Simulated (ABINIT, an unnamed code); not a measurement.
# Excitons of SiC (F-43m) on ever denser meshes, part 3 of 3

Aim: follow the lowest exciton of SiC (F-43m) as the mesh is refined.

ABINIT 10.8.3.22 (patched build) and the unnamed code; PBE and many-body steps on it, plane waves. Known limits of the many-body steps: not at the basis limit; bindings not settled in the k mesh.

So far. Step 13 (Empty states on the mesh, 10×10×10 mesh, 18 bands): On this mesh the gap is 1.404 eV.

## Step 14: Denser, shifted k mesh (10×10×10)

This step: Bethe-Salpeter equation on PBE with a scissors shift, plane waves, norm-conserving pseudopotentials.

Contents of run.abi:

```
acell 3*1.0 Angstrom
rprim 
  -0.000000000000 2.179000000000 2.179000000000
  2.179000000000 -0.000000000000 2.179000000000
  2.179000000000 2.179000000000 -0.000000000000
ntypat 2
znucl 14 6
natom 2
typat 1 2
xred 
  0.000000000000 0.000000000000 0.000000000000
  0.250000000000 0.250000000000 0.250000000000
pp_dirpath "pseudos"
pseudos "Si.upf, C.upf"
ecut 37
ngkpt 10 10 10
nshiftk 1
shiftk 0.11 0.21 0.31
kptopt 3
chksymbreak 0
istwfk *1
occopt 1
irdwfk 1
optdriver 99
bs_calctype 1
mbpt_sciss 0.529 eV
bs_loband 2
nband 6
bs_exchange_term 1
bs_coulomb_term 21
bs_coupling 0
bs_algorithm 2
bs_freq_mesh 0 11 0.1 eV
zcut 0.15 eV
ecuteps 3
ecutwfn 18.5
inclvkb 2
mdf_epsinf 6.96
irdden 1
bs_haydock_niter 300
bs_haydock_tol -0.02 0
indata_prefix "in"
outdata_prefix "out"
tmpdata_prefix "tmp"
```

On the command line:

```console
abinit run.abi > log
```

Numbers of over 12 decimals in the logs are rounded to 6 here.

What it wrote:

```text
.Version 10.8.3.22 of ABINIT. v10.8.2 released Aug 2026.

 Symmetries : space group F-4 3 m (#216); Bravais cF (face-center cubic)
[... echo of the input left out ...]
== DATASET  1 ==================================================================
-   mpi_nproc: 1, omp_nthreads: -1 (-1 if OMP is not activated)

--- !DatasetInfo
iteration_state: {dtset: 1, }
dimensions: {natom: 2, nkpt: 1000, mband: 6, nsppol: 1, nspinor: 1, nspden: 1, mpw: 544, }
cutoff_energies: {ecut:  18.5, pawecutdg:  -1.0, }
[...]
0.1000   6.2140   0.0033   5.8498   0.0026   6.5821   0.0040
   0.2000   6.2173   0.0066   5.8525   0.0052   6.5861   0.0080
[...]
0.8000   6.2838   0.0271   5.9052   0.0214   6.6667   0.0328
   0.9000   6.3031   0.0307   5.9203   0.0242   6.6900   0.0373

== END DATASET(S) ==============================================================
================================================================================

 -outvars: echo values of variables after computation  --------
           etotal      0.0000000000E+00
            nband           6
             nkpt        1000
          spgroup         216
 [... the other variables as echoed above ...]

 Calculation completed.
```

Numbers from this step:

| Quantity | Value |
| --- | --- |
| direct gap of the transition levels | 5.115 eV |
| transitions in the window | 6000 |
| Coulomb term of one mesh cell | 0.2140 eV |

## Step 15: Two recursion steps

run.abi: that of step 14 with these lines changed.

```diff
@@ -15,6 +15,6 @@
 ecut 37
-ngkpt 10 10 10
+ngkpt 6 6 6
 nshiftk 1
-shiftk 0.11 0.21 0.31
-kptopt 3
+shiftk 0 0 0
+kptopt 1
 chksymbreak 0
@@ -26,17 +26,15 @@
 mbpt_sciss 0.529 eV
-bs_loband 2
+bs_loband 3
 nband 6
 bs_exchange_term 1
-bs_coulomb_term 21
+bs_coulomb_term 11
 bs_coupling 0
 bs_algorithm 2
-bs_freq_mesh 0 11 0.1 eV
+bs_freq_mesh 0 8 0.05 eV
 zcut 0.15 eV
-ecuteps 3
+ecuteps 4
 ecutwfn 18.5
 inclvkb 2
-mdf_epsinf 6.96
-irdden 1
-bs_haydock_niter 300
-bs_haydock_tol -0.02 0
+irdscr 1
+bs_haydock_niter 2
 indata_prefix "in"
```

On the command line:

```console
abinit run.abi > log
```

What it wrote:

```text
.Version 10.8.3.22 of ABINIT. v10.8.2 released Aug 2026.

 Symmetries : space group F-4 3 m (#216); Bravais cF (face-center cubic)
[... echo of the input left out ...]
== DATASET  1 ==================================================================
-   mpi_nproc: 1, omp_nthreads: -1 (-1 if OMP is not activated)

--- !DatasetInfo
iteration_state: {dtset: 1, }
dimensions: {natom: 2, nkpt: 16, mband: 6, nsppol: 1, nspinor: 1, nspden: 1, mpw: 544, }
cutoff_energies: {ecut:  18.5, pawecutdg:  -1.0, }
electrons: {nelect:   8.00000000E+00, charge:   0.00000000E+00, occopt:   1.00000000E+00, tsmear:   1.00000000E-02, }

 Exciton: Calculation of dielectric properties by solving the Bethe-Salpeter equation
 in frequency domain and reciprocal space on a transitions basis set.
 Based on a program developed by L. Reining, V. Olevano, F. Sottile,
 S. Albrecht, and G. Onida. Incorporated in ABINIT by M. Giantomassi.

.Using double precision arithmetic ; gwpc =  8

[... cell and pseudopotentials left out ...]
--------------------------------------------------------------------------------

 ==== K-mesh for the wavefunctions ====
 Number of points in the irreducible wedge :    16
[... list of points left out ...]
 Together with 24 symmetry operations and time-reversal symmetry
 yields   216 points in the full Brillouin Zone.

 ==== Q-mesh for the screening function ====
 Number of points in the irreducible wedge :    16
[... list of points left out ...]
 Together with 24 symmetry operations and time-reversal symmetry
 yields   216 points in the full Brillouin Zone.

 vcoul_init : cutoff-mode = AUXILIARY_FUNCTION
 q-points for optical limit:   1
     1)      0.000010    0.000020    0.000030
 setmesh: FFT mesh size selected  =    15x   15x   15
[...]
q = (  0.756738  0.000000  0.000000) [r.l.u.]
 q = (  0.000000  0.756738  0.000000) [r.l.u.]
 q = (  0.000000  0.000000  0.756738) [r.l.u.]
 q = (  0.000000  0.655354  0.655354) [r.l.u.]
 q = (  0.655354  0.000000  0.655354) [r.l.u.]
 q = (  0.655354  0.655354  0.000000) [r.l.u.]
 Number of electrons calculated from density =    7.9983; Expected =    8.0000
 average of density, n =  0.057280
 r_s =    1.6093
 omega_plasma =   23.0864 [eV]

. Writing resonant excitonic Hamiltonian on file out_BSR; file size=   0.01 [Gb].
 Writing KS-RPA macroscopic dielectric function without local fields to file: out_RPA_NLF_MDF
 Writing GW-RPA macroscopic dielectric function without local fields to file: out_GW_NLF_MDF
 WARNING: Haydock algorithm did not converge within   2.00E-02 after 2 iterations.
 WARNING: Haydock algorithm did not converge within   2.00E-02 after 2 iterations.
 WARNING: Haydock algorithm did not converge within   2.00E-02 after 2 iterations.
 WARNING: Haydock algorithm did not converge within   2.00E-02 after 2 iterations.
 WARNING: Haydock algorithm did not converge within   2.00E-02 after 2 iterations.
 WARNING: Haydock algorithm did not converge within   2.00E-02 after 2 iterations.
 Writing EXC Macroscopic dielectric function to file: out_EXC_MDF

 Macroscopic dielectric function:
 omega [eV] <KS_RPA_nlf>  <GW_RPA_nlf>  <BSE>
   0.0000   6.5683   0.0000   6.1595   0.0000   3.9872   0.0000
   0.0500   6.5686   0.0020   6.1597   0.0015   3.9858  -0.0084
   0.1000   6.5696   0.0039   6.1605   0.0031   3.9816  -0.0169
[...]
0.4000   6.5893   0.0158   6.1759   0.0124   3.8963  -0.0711
   0.4500   6.5948   0.0178   6.1802   0.0139   3.8714  -0.0812

== END DATASET(S) ==============================================================
================================================================================

 -outvars: echo values of variables after computation  --------
           etotal      0.0000000000E+00
            nband           6
             nkpt          16
          spgroup         216
 [... the other variables as echoed above ...]

 Calculation completed.
```

The run ended normally, though the input holds a fault or crude settings.

The fault put into this input: two recursion steps.

## Step 16: The runs together

| run | mesh | transitions | broadening (eV) | direct gap (eV) | lowest state (eV) | binding (eV) | mesh cell's term (eV) | tallest peak (eV) | height |
| --- | --- | --- | --- | --- | --- | --- | --- | --- | --- |
| excitons | 6×6×6 | 1296 | 0.15 | 5.082 | 4.724 | 0.357 | 0.350 | 6.60 | 34.0 |
| triplet (no exchange term) | 6×6×6 | 1296 | 0.15 | 5.082 | 4.716 | 0.366 | 0.350 | - | - |
| beyond Tamm-Dancoff | 6×6×6 | 864 | 0.15 | 5.082 | 4.720 | 0.362 | 0.350 | 6.55 | 34.4 |
| RPA with local fields (no direct term) | 6×6×6 | 1296 | 0.15 | 5.082 | - | - | - | 7.20 | 35.4 |
| model screening | 6×6×6 | 1296 | 0.15 | 5.082 | - | - | 0.357 | 6.60 | 34.6 |
| denser, shifted k mesh (8×8×8) | 8×8×8 | 3072 | 0.15 | 5.134 | - | - | 0.267 | 6.40 | 24.3 |
| denser, shifted k mesh (10×10×10) | 10×10×10 | 6000 | 0.15 | 5.115 | - | - | 0.214 | 6.60 | 27.0 |

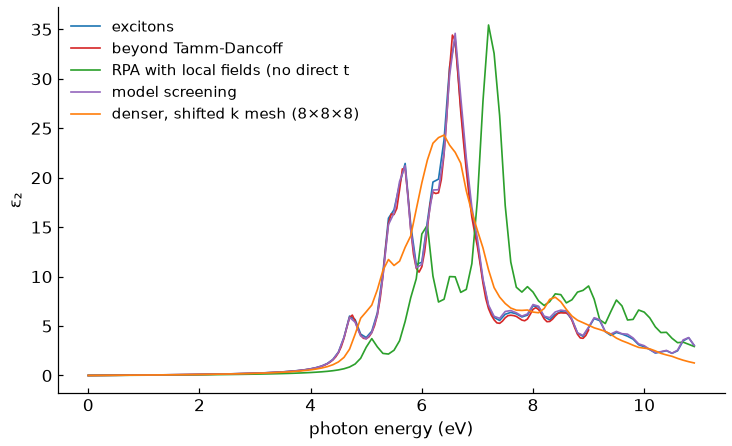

The spectra of the runs.

## Step 17: Outcome

- excitons: lowest state 4.724 eV (not settled in the k mesh)
- triplet (no exchange term): lowest state 4.716 eV (not settled in the k mesh)
- beyond Tamm-Dancoff: lowest state 4.720 eV (not settled in the k mesh)
- RPA with local fields (no direct term): tallest peak 7.2 eV
- model screening: tallest peak 6.6 eV
- denser, shifted k mesh (8×8×8): tallest peak 6.4 eV
- denser, shifted k mesh (10×10×10): tallest peak 6.6 eV

**Reading.** On the 6×6×6 mesh the lowest exciton lies at 4.724 eV, 0.357 eV below the direct gap; one cell of the mesh carries a screened Coulomb term of 0.35 eV, so this binding is not shown settled. The rigid shift leaves the direct gap −0.43 eV from the G0W0 value, so all exciton energies with it are off by about as much; bindings are little touched. Triplet (no exchange term), against «excitons (6×6×6)»: the lowest state moves by −0.009 eV (keys changed: bs_exchange_term and bs_freq_mesh). Triplets are dark. Beyond Tamm-Dancoff, against «excitons (6×6×6)»: the lowest state stays within 0.01 eV (keys changed: bs_loband, bs_coupling and bs_freq_mesh). RPA with local fields (no direct term), against «excitons (6×6×6)»: the tallest peak goes from 6.60 eV to 7.20 eV (keys changed: bs_coulomb_term, bs_algorithm, bs_haydock_niter and bs_haydock_tol). Model screening, against «excitons (6×6×6)»: the tallest peak stays (keys changed: bs_coulomb_term, bs_algorithm, irdscr, mdf_epsinf, irdden, bs_haydock_niter and bs_haydock_tol). Denser, shifted k mesh (8×8×8), against «model screening (6×6×6)»: the tallest peak goes from 6.60 eV to 6.40 eV (keys changed: ngkpt, shiftk, kptopt and ecuteps). Denser, shifted k mesh (10×10×10), against «denser, shifted k mesh (8×8×8)»: the tallest peak goes from 6.40 eV to 6.60 eV (keys changed: ngkpt). For «beyond Tamm-Dancoff» the program prints the energy to 0.01 eV alone, so further digits and smaller shifts mean nothing. A rigid shift treats all transitions alike. In the G0W0 table the openings from the upper filled bands to the empty bands at the same k run from +0.80 to +1.19 eV (median +0.80), where the shift is +0.53 eV, so peaks stand off by such differences. Lines within a few meV of each other can be one level split by numerical noise, or distinct levels. Screening is static and electronic alone, and only transitions inside the band window count.

[Paths, hosts, dates, memory and timing lines, banners, echoed tables and standing remarks are left out of the program output.]

[Logs are printed without paths, hosts, clocks, repeated set-up lines and the standing remarks that a program may print on its own settings, such as how far it seeks lower states.]

[Runs of the session that timed out or met a known fault of the program may be left out.]

[Hosts, paths, dates, database ids (printed as entryN), source tags and the programs' standing remarks are cut or masked in the printed files.]

[G0W0 gaps are taken among the corrected bands and points alone; a level outside them can change the order at an edge.]

[Where the unnamed code stands beside ABINIT at settings called matched, ABINIT's density can come from a denser mesh and the files from another edition; pairs whose starting gaps differed by over 0.03 eV were left out, so agreement reads better than it is.]
